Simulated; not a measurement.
## C₄H₄CuF₃N₂: geometry relaxation

C₄H₄CuF₃N₂, computed with RKS PBE-D4/def2-SVP.

The geometry: GFN2-xTB start. Figures and captions count atoms from 1; the log counts them from 0 in places.

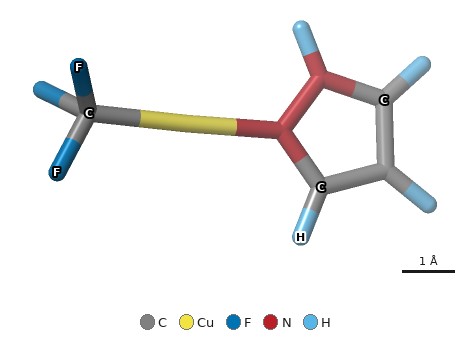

The structure as given in the input (stick view, seen at a tilt). Sticks mark near contacts.

### Input file
```yaml
crystal:
  periodic: [false, false, false]
  atoms:
    - {symbol: C, position_ang: [-0.928470, -0.562680, 1.327510]}
    - {symbol: C, position_ang: [-0.547060, -0.337220, 2.650800]}
    - {symbol: C, position_ang: [0.630930, 0.371090, 2.569770]}
    - {symbol: C, position_ang: [-0.025520, -0.004520, -3.436040]}
    - {symbol: Cu, position_ang: [-0.060180, -0.031940, -1.427350]}
    - {symbol: F, position_ang: [-1.114440, -0.578720, -4.070590]}
    - {symbol: F, position_ang: [1.042310, -0.656280, -4.032850]}
    - {symbol: F, position_ang: [0.031950, 1.249700, -4.023830]}
    - {symbol: N, position_ang: [-0.040000, -0.025300, 0.499910]}
    - {symbol: N, position_ang: [0.900980, 0.538130, 1.265840]}
    - {symbol: H, position_ang: [-1.790480, -1.079690, 0.954690]}
    - {symbol: H, position_ang: [-1.061480, -0.649550, 3.534540]}
    - {symbol: H, position_ang: [1.272170, 0.754310, 3.336840]}
    - {symbol: H, position_ang: [1.689270, 1.012700, 0.850760]}
basis:
  gaussian: {orbitals: def2-SVP}
hamiltonian: {xc: pbe, dispersion: d4}
scf: {lower_state_search: "off"}
output: {orbitals: {seedname: orbitals}}
relax: {f_tol: 0.02, max_steps: 100}
```

Launch command:
```bash
dft run in.yaml --threads 4 --pin off --events-out ev --progress --plain --max-ram 4787MiB
```

### The program's output
```
Functional definition: PBE
  name "PBE"
  cite "Perdew, Burke & Ernzerhof, Phys. Rev. Lett. 77, 3865 (1996) doi:10.1103/PhysRevLett.77.3865"
  parent pbe
  parameter kappa = 0.804
  parameter beta = 0.06672455060314922
  exchange = pbe_x(kappa = kappa, mu = beta*pi^2/3)
  correlation = pbe_c(beta = beta)
these checks for a lower state are left out or cut short: stability, starts, cluster_reference, orbital_swaps, neighbouring_geometries, increment
2036 factors; their error is unknown
mean field evaluation 1: about -59934.0239 eV, gradient 6.8e1 eV
mean field evaluation 2: about -59814.0202 eV, gradient 3.1e2 eV
mean field evaluation 4: about -59942.1272 eV, gradient 3.7e1 eV
mean field evaluation 8: about -59943.9589 eV, gradient 4.3e-1 eV
mean field evaluation 16: about -59943.8286 eV, gradient 3.2e-3 eV
mean field -59943.82860245 eV, -2202.8950697536 hartree, gradient 7.3e-6 eV, S^2 0.000000; 0 other end points of the search recorded, 0 dependent functions left out
the calculation of the forces begins
reference -59943.82866775 eV, -2202.8950721534 hartree; 49, 49 occupied and 128, 128 virtual orbitals, 2036 factors
relax step   1: F+E_penalty+E_count = -59944.19021664 eV  Δ(F+E_penalty+E_count) = +0.000e0 eV  max|allowed force component| = 1.602e0 eV/Å  Δτ_max = 0.0000 Å  (23 SCF iters, accepted)
these checks for a lower state are left out or cut short: stability, starts, cluster_reference, orbital_swaps, neighbouring_geometries, increment
2036 factors; their error is unknown
mean field evaluation 32: about -59943.9784 eV, gradient 2.9e-3 eV
mean field -59943.97838764 eV, -2202.9005742578 hartree, gradient 2.4e-6 eV, S^2 0.000000; 0 other end points of the search recorded, 0 dependent functions left out
the calculation of the forces begins
reference -59943.97845369 eV, -2202.9005766850 hartree; 49, 49 occupied and 128, 128 virtual orbitals, 2036 factors
relax step   2: F+E_penalty+E_count = -59944.34069098 eV  Δ(F+E_penalty+E_count) = -1.505e-1 eV  max|allowed force component| = 6.299e-1 eV/Å  Δτ_max = 0.0706 Å  (22 SCF iters, accepted)
these checks for a lower state are left out or cut short: stability, starts, cluster_reference, orbital_swaps, neighbouring_geometries, increment
2036 factors; their error is unknown
mean field -59943.99491390 eV, -2202.9011815868 hartree, gradient 2.2e-6 eV, S^2 0.000000; 0 other end points of the search recorded, 0 dependent functions left out
the calculation of the forces begins
reference -59943.99498038 eV, -2202.9011840297 hartree; 49, 49 occupied and 128, 128 virtual orbitals, 2036 factors
relax step   3: F+E_penalty+E_count = -59944.35767870 eV  Δ(F+E_penalty+E_count) = -1.699e-2 eV  max|allowed force component| = 1.229e-1 eV/Å  Δτ_max = 0.0248 Å  (23 SCF iters, accepted)
these checks for a lower state are left out or cut short: stability, starts, cluster_reference, orbital_swaps, neighbouring_geometries, increment
2036 factors; their error is unknown
mean field -59943.99551841 eV, -2202.9012038021 hartree, gradient 2.2e-6 eV, S^2 0.000000; 0 other end points of the search recorded, 0 dependent functions left out
the calculation of the forces begins
reference -59943.99558491 eV, -2202.9012062459 hartree; 49, 49 occupied and 128, 128 virtual orbitals, 2036 factors
relax step   4: F+E_penalty+E_count = -59944.35846355 eV  Δ(F+E_penalty+E_count) = -7.849e-4 eV  max|allowed force component| = 5.421e-2 eV/Å  Δτ_max = 0.0085 Å  (24 SCF iters, accepted)
these checks for a lower state are left out or cut short: stability, starts, cluster_reference, orbital_swaps, neighbouring_geometries, increment
2036 factors; their error is unknown
mean field -59943.99562783 eV, -2202.9012078231 hartree, gradient 2.2e-6 eV, S^2 0.000000; 0 other end points of the search recorded, 0 dependent functions left out
the calculation of the forces begins
reference -59943.99569432 eV, -2202.9012102667 hartree; 49, 49 occupied and 128, 128 virtual orbitals, 2036 factors
relax step   5: F+E_penalty+E_count = -59944.35875698 eV  Δ(F+E_penalty+E_count) = -2.934e-4 eV  max|allowed force component| = 3.779e-2 eV/Å  Δτ_max = 0.0133 Å  (23 SCF iters, accepted)
these checks for a lower state are left out or cut short: stability, starts, cluster_reference, orbital_swaps, neighbouring_geometries, increment
2036 factors; their error is unknown
mean field -59943.99585500 eV, -2202.9012161714 hartree, gradient 2.2e-6 eV, S^2 0.000000; 0 other end points of the search recorded, 0 dependent functions left out
the calculation of the forces begins
reference -59943.99592147 eV, -2202.9012186142 hartree; 49, 49 occupied and 128, 128 virtual orbitals, 2036 factors
relax step   6: F+E_penalty+E_count = -59944.35896560 eV  Δ(F+E_penalty+E_count) = -2.086e-4 eV  max|allowed force component| = 2.235e-2 eV/Å  Δτ_max = 0.0050 Å  (24 SCF iters, accepted)
these checks for a lower state are left out or cut short: stability, starts, cluster_reference, orbital_swaps, neighbouring_geometries, increment
2036 factors; their error is unknown
mean field evaluation 64: about -59944.1303 eV, gradient 2.7e-3 eV
mean field -59943.99595733 eV, -2202.9012199321 hartree, gradient 2.2e-6 eV, S^2 0.000000; 0 other end points of the search recorded, 0 dependent functions left out
the calculation of the forces begins
reference -59943.99602381 eV, -2202.9012223750 hartree; 49, 49 occupied and 128, 128 virtual orbitals, 2036 factors
relax step   7: F+E_penalty+E_count = -59944.35906742 eV  Δ(F+E_penalty+E_count) = -1.018e-4 eV  max|allowed force component| = 1.251e-2 eV/Å  Δτ_max = 0.0122 Å  (23 SCF iters, accepted)
```

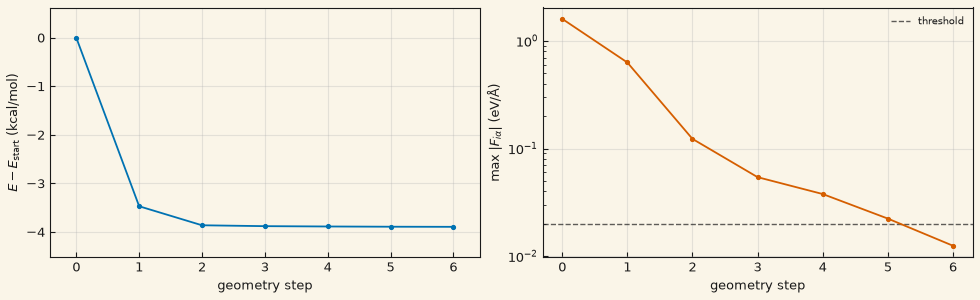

Progress of the relaxation, step by step (the first geometry is step 0 here and step 1 in the log).

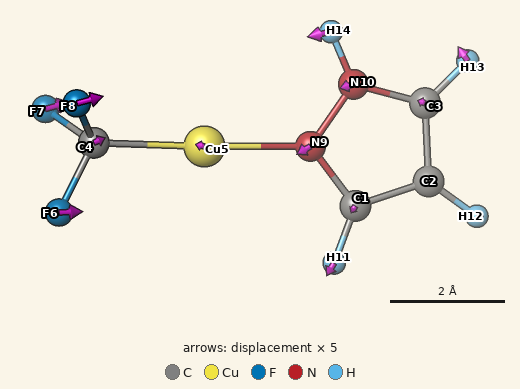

The starting structure with the displacements as pink arrows, magnified 5 times (ball-and-stick view, seen at a tilt). The two geometries are laid on each other by the best rigid fit. After 6 geometry steps the energy has fallen by 3.89 kcal/mol. Largest force component: 1.6 eV/Å at the start, 0.013 eV/Å at the end. The largest moves after the best rigid fit, 0.10 Å, are those of F7 and F8. By element the largest moves are F 0.10 Å, H 0.09 Å, N 0.06 Å, C 0.05 Å, Cu 0.04 Å. Among the contacts that change: C4–Cu5 2.009 → 1.930 Å, C2–H12 1.069 → 1.094 Å, C1–H11 1.072 → 1.096 Å, C1–N9 1.328 → 1.348 Å. Among the angles that change: F6–C4–F7 102.3° → 104.8°, Cu5–C4–F6 116.0° → 113.6°, C1–N9–Cu5 127.9° → 130.3°. (Atoms are counted from 1 in the order of the input.)

```
Total energy: -59944.35913389 eV, -2202.9145664246 hartree
Atom 0 at    -0.952006    -0.576687     1.309892 Å, force    -0.001153    -0.001673     0.003275 eV/Å
Atom 1 at    -0.552204    -0.340477     2.642890 Å, force    -0.000710     0.000550     0.005087 eV/Å
Atom 2 at     0.639148     0.376431     2.540081 Å, force    -0.002203    -0.002092     0.000247 eV/Å
Atom 3 at    -0.008502     0.005430    -3.392021 Å, force    -0.007490    -0.004636    -0.006426 eV/Å
Atom 4 at    -0.053780    -0.028161    -1.462403 Å, force     0.009831     0.006023    -0.000448 eV/Å
Atom 5 at    -1.110992    -0.575512    -3.980673 Å, force    -0.002296    -0.000788    -0.000082 eV/Å
Atom 6 at     1.071514    -0.655430    -3.937480 Å, force     0.002584     0.004474     0.000280 eV/Å
Atom 7 at     0.048999     1.274871    -3.927178 Å, force     0.004829    -0.000516     0.000337 eV/Å
Atom 8 at    -0.065660    -0.041032     0.447329 Å, force     0.003648     0.002624     0.006733 eV/Å
Atom 9 at     0.887810     0.530024     1.213724 Å, force    -0.001499    -0.000628    -0.012507 eV/Å
Atom 10 at    -1.831908    -1.104630     0.925477 Å, force    -0.002542    -0.001653     0.003150 eV/Å
Atom 11 at    -1.061314    -0.649547     3.560599 Å, force    -0.000518    -0.000159     0.001007 eV/Å
Atom 12 at     1.316863     0.781703     3.298957 Å, force    -0.000292    -0.000256     0.000589 eV/Å
Atom 13 at     1.672013     1.003048     0.760806 Å, force    -0.002190    -0.001270    -0.001242 eV/Å
Dipole moment:     0.257749     0.148538     1.985530 e Å
Checks for a lower state left out: stability, starts, cluster_reference, orbital_swaps, neighbouring_geometries, increment
```

### Trajectory as extended XYZ (Å, eV, eV/Å), 7 frames, from step=1 to step=7
```
14
Properties=species:S:1:pos:R:3:forces:R:3 step=1 energy=-59944.19022
C    -0.9285   -0.5627    1.3275   -0.0501  -0.0267   0.3774
C    -0.5471   -0.3372    2.6508   -0.1331  -0.0846   0.0897
C     0.6309    0.3711    2.5698    0.0183   0.0135   0.3229
C    -0.0255   -0.0045   -3.4360    0.0044   0.0052  -0.8323
Cu   -0.0602   -0.0319   -1.4273    0.0968   0.0621  -0.7188
F    -1.1144   -0.5787   -4.0706   -0.1552  -0.0848   0.5774
F     1.0423   -0.6563   -4.0328    0.1259  -0.1010   0.5936
F     0.0319    1.2497   -4.0238   -0.0108   0.1553   0.5966
N    -0.0400   -0.0253    0.4999    0.2527   0.1541  -1.6018
N     0.9010    0.5381    1.2658   -0.0067  -0.0053  -0.1007
H    -1.7905   -1.0797    0.9547   -0.6842  -0.4104  -0.3950
H    -1.0615   -0.6495    3.5345   -0.4194  -0.2547   0.8069
H     1.2722    0.7543    3.3368    0.5886   0.3517   0.6279
H     1.6893    1.0127    0.8508    0.3726   0.2258  -0.3437
14
Properties=species:S:1:pos:R:3:forces:R:3 step=2 energy=-59944.34069
C    -0.9356   -0.5664    1.3044   -0.0776  -0.0522   0.2116
C    -0.5520   -0.3407    2.6400   -0.0902  -0.0493   0.0086
C     0.6350    0.3739    2.5548    0.0408   0.0205   0.1926
C    -0.0228   -0.0031   -3.4215   -0.0048  -0.0036   0.3020
Cu   -0.0488   -0.0250   -1.4564    0.0414   0.0262  -0.3078
F    -1.1312   -0.5877   -4.0026    0.1733   0.0914   0.0496
F     1.0599   -0.6670   -3.9666   -0.1636   0.0987   0.0340
F     0.0332    1.2700   -3.9573   -0.0097  -0.1910   0.0326
N    -0.0419   -0.0266    0.4636    0.0313   0.0237  -0.6299
N     0.9009    0.5380    1.2377    0.0640   0.0380   0.0679
H    -1.8103   -1.0910    0.9211   -0.1543  -0.0927  -0.1387
H    -1.0720   -0.6566    3.5418   -0.0889  -0.0535   0.1966
H     1.2923    0.7669    3.3292    0.1635   0.0974   0.1193
H     1.6933    1.0153    0.8119    0.0749   0.0462  -0.1385
14
Properties=species:S:1:pos:R:3:forces:R:3 step=3 energy=-59944.35768
C    -0.9409   -0.5705    1.2981   -0.0309  -0.0083   0.1021
C    -0.5549   -0.3415    2.6377   -0.0154  -0.0193  -0.0517
C     0.6374    0.3748    2.5494   -0.0092   0.0026   0.0426
C    -0.0194   -0.0010   -3.3991    0.0082   0.0049   0.0389
Cu   -0.0439   -0.0218   -1.4663    0.0126   0.0076   0.0150
F    -1.1256   -0.5846   -3.9787    0.0328   0.0173   0.0053
F     1.0592   -0.6639   -3.9469   -0.0319   0.0199  -0.0065
F     0.0353    1.2679   -3.9378   -0.0013  -0.0375  -0.0072
N    -0.0464   -0.0290    0.4486   -0.0457  -0.0332  -0.1229
N     0.8987    0.5367    1.2256    0.0554   0.0305   0.1055
H    -1.8196   -1.0979    0.9088    0.0244   0.0153  -0.0266
H    -1.0751   -0.6567    3.5478    0.0168   0.0088  -0.0117
H     1.3046    0.7733    3.3220    0.0061   0.0044  -0.0398
H     1.6905    1.0141    0.7909   -0.0217  -0.0129  -0.0431
14
Properties=species:S:1:pos:R:3:forces:R:3 step=4 energy=-59944.35846
C    -0.9442   -0.5708    1.2995    0.0071  -0.0165   0.0508
C    -0.5542   -0.3429    2.6377   -0.0133   0.0126  -0.0284
C     0.6370    0.3758    2.5474   -0.0095  -0.0220   0.0086
C    -0.0167    0.0004   -3.3947    0.0117   0.0071  -0.0090
Cu   -0.0432   -0.0218   -1.4654    0.0062   0.0034   0.0377
F    -1.1226   -0.5829   -3.9738   -0.0006  -0.0003   0.0015
F     1.0605   -0.6623   -3.9441   -0.0041   0.0037  -0.0040
F     0.0375    1.2681   -3.9350    0.0008  -0.0058  -0.0042
N    -0.0499   -0.0317    0.4471   -0.0386  -0.0113  -0.0441
N     0.8965    0.5351    1.2232    0.0328   0.0232   0.0542
H    -1.8228   -1.0972    0.9091    0.0141   0.0071  -0.0125
H    -1.0715   -0.6578    3.5492    0.0073   0.0070  -0.0053
H     1.3069    0.7766    3.3161    0.0036   0.0008  -0.0199
H     1.6866    1.0112    0.7838   -0.0173  -0.0093  -0.0254
14
Properties=species:S:1:pos:R:3:forces:R:3 step=5 energy=-59944.35876
C    -0.9466   -0.5756    1.3032   -0.0017   0.0378  -0.0136
C    -0.5557   -0.3401    2.6388    0.0263  -0.0232   0.0065
C     0.6382    0.3741    2.5447   -0.0273   0.0151  -0.0183
C    -0.0125    0.0033   -3.3912    0.0136   0.0079  -0.0284
Cu   -0.0436   -0.0215   -1.4631   -0.0013  -0.0007   0.0229
F    -1.1184   -0.5801   -3.9695   -0.0238  -0.0124  -0.0030
F     1.0635   -0.6593   -3.9419    0.0143  -0.0071   0.0002
F     0.0412    1.2699   -3.9330    0.0020   0.0153   0.0005
N    -0.0567   -0.0349    0.4464   -0.0020  -0.0230   0.0319
N     0.8926    0.5333    1.2198    0.0100  -0.0023  -0.0094
H    -1.8239   -1.1031    0.9123   -0.0046  -0.0003   0.0042
H    -1.0704   -0.6508    3.5528    0.0007  -0.0045   0.0029
H     1.3131    0.7766    3.3074   -0.0021   0.0015   0.0059
H     1.6793    1.0082    0.7731   -0.0041  -0.0042  -0.0023
14
Properties=species:S:1:pos:R:3:forces:R:3 step=6 energy=-59944.35897
C    -0.9489   -0.5745    1.3053    0.0102   0.0017  -0.0176
C    -0.5542   -0.3419    2.6402    0.0047   0.0076   0.0100
C     0.6375    0.3756    2.5438   -0.0001  -0.0041  -0.0102
C    -0.0108    0.0040   -3.3922    0.0102   0.0060  -0.0062
Cu   -0.0446   -0.0226   -1.4623   -0.0011  -0.0007  -0.0010
F    -1.1169   -0.5793   -3.9707   -0.0130  -0.0067  -0.0037
F     1.0656   -0.6586   -3.9425    0.0055  -0.0022   0.0012
F     0.0431    1.2710   -3.9333    0.0012   0.0053   0.0015
N    -0.0588   -0.0369    0.4471   -0.0089  -0.0034   0.0223
N     0.8914    0.5321    1.2187   -0.0010   0.0010  -0.0123
H    -1.8271   -1.1013    0.9156   -0.0048  -0.0032   0.0049
H    -1.0667   -0.6531    3.5552   -0.0022  -0.0007   0.0027
H     1.3129    0.7795    3.3053   -0.0008  -0.0009   0.0073
H     1.6773    1.0060    0.7698    0.0001   0.0003   0.0011
14
Properties=species:S:1:pos:R:3:forces:R:3 step=7 energy=-59944.35907
C    -0.9520   -0.5767    1.3099   -0.0012  -0.0017   0.0033
C    -0.5522   -0.3405    2.6429   -0.0007   0.0006   0.0051
C     0.6391    0.3764    2.5401   -0.0022  -0.0021   0.0002
C    -0.0085    0.0054   -3.3920   -0.0075  -0.0046  -0.0064
Cu   -0.0538   -0.0282   -1.4624    0.0098   0.0060  -0.0004
F    -1.1110   -0.5755   -3.9807   -0.0023  -0.0008  -0.0001
F     1.0715   -0.6554   -3.9375    0.0026   0.0045   0.0003
F     0.0490    1.2749   -3.9272    0.0048  -0.0005   0.0003
N    -0.0657   -0.0410    0.4473    0.0036   0.0026   0.0067
N     0.8878    0.5300    1.2137   -0.0015  -0.0006  -0.0125
H    -1.8319   -1.1046    0.9255   -0.0025  -0.0017   0.0032
H    -1.0613   -0.6495    3.5606   -0.0005  -0.0002   0.0010
H     1.3169    0.7817    3.2990   -0.0003  -0.0003   0.0006
H     1.6720    1.0030    0.7608   -0.0022  -0.0013  -0.0012
```

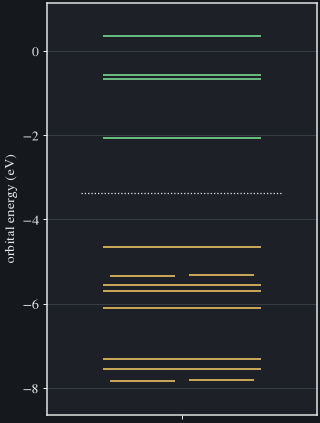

Orbital energies near the frontier; the dotted line parts filled from empty levels, and levels within 0.02 eV of each other stand side by side. Highest filled −4.65 eV, lowest empty −2.07 eV, 2.58 eV apart.

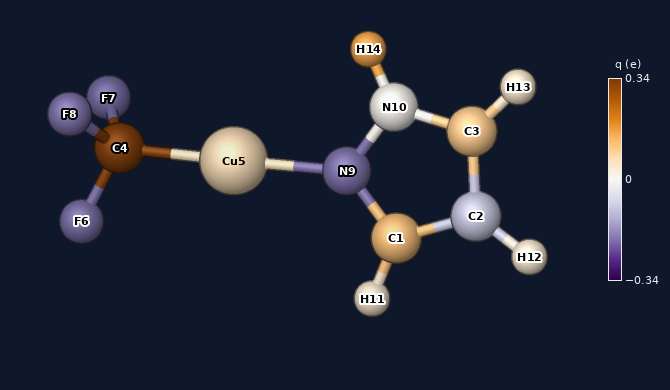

Mulliken charges, as the colour of each atom (ball-and-stick view, seen at a tilt; atoms are numbered from 1 in the order of the input; Mulliken charges depend strongly on the basis). By element: C −0.09 to +0.33, Cu +0.06, F −0.20, N −0.20 to +0.01 and H +0.04 to +0.15 e.

### Summary

```json
{"quantity": "outcome", "value": "converged"}
{"quantity": "total energy", "value": "−59944.3591 eV"}
{"quantity": "mean-field energy", "value": "−59943.9960 eV"}
{"quantity": "dispersion energy", "value": "−0.3631 eV"}
{"quantity": "HOMO", "value": "−4.65 eV"}
{"quantity": "LUMO", "value": "−2.07 eV"}
{"quantity": "largest force (length of the vector) at the end", "value": "0.013 eV/Å"}
{"quantity": "dipole moment", "value": "9.64 D"}
{"quantity": "hardware", "value": "4 threads of Arm Neoverse V2, 23 GiB of memory available, shared host"}
{"quantity": "wall time", "value": "13 s (CPU time 46 s)"}
{"quantity": "peak memory", "value": "0.27 GiB"}
```
